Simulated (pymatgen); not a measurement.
# Ba₂FeMoO₆: X-ray and neutron lines compared

Ba₂FeMoO₆ (space group Fm3̄m, No. 225), with a = 8.069 Å. The two patterns below are simulations from the same structure, for Mo Kα radiation (0.7107 Å) and neutrons of 2.0775 Å (without magnetic scattering). The axis Q = 4π sin θ/λ doesn’t depend on the wavelength, so lines of the same planes stand at the same place.

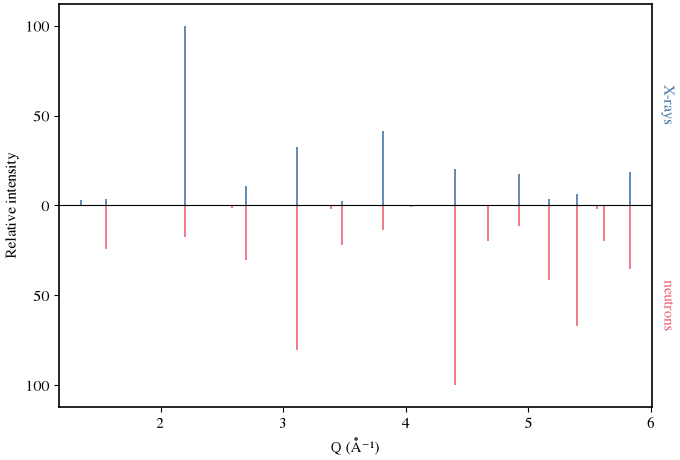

In the range that both cover, (220) (d = 2.853 Å) is the strongest line with X-rays and (440) (d = 1.426 Å) with neutrons. (440) goes from 20 % with X-rays to 100 % with neutrons. (220) goes from 100 % with X-rays to 17 % with neutrons. X-rays scatter from electrons, so Ba with 56 of them outweighs O with 8, and the atoms' scattering falls off towards high Q. Neutrons scatter from nuclei, without such a fall-off, and with scattering lengths that have nothing to do with the number of electrons: 5.1 fm for Ba, 6.7 fm for Mo, 9.4 fm for Fe and 5.8 fm for O. The X-ray pattern was computed with B factors of 0.5 to 1.0 Å², the neutron pattern with the atoms at rest. Both patterns are scaled to their strongest line in the range shown; lines under about 2 % are missing.

What the underlying runs cost (pymatgen, Ba2FeMoO6), all on 1 thread of Arm Neoverse V1, shared host:

| run | wall time |
| --- | --- |
| X-ray powder pattern | 1.5 s |
| neutron powder pattern | 1.9 s |
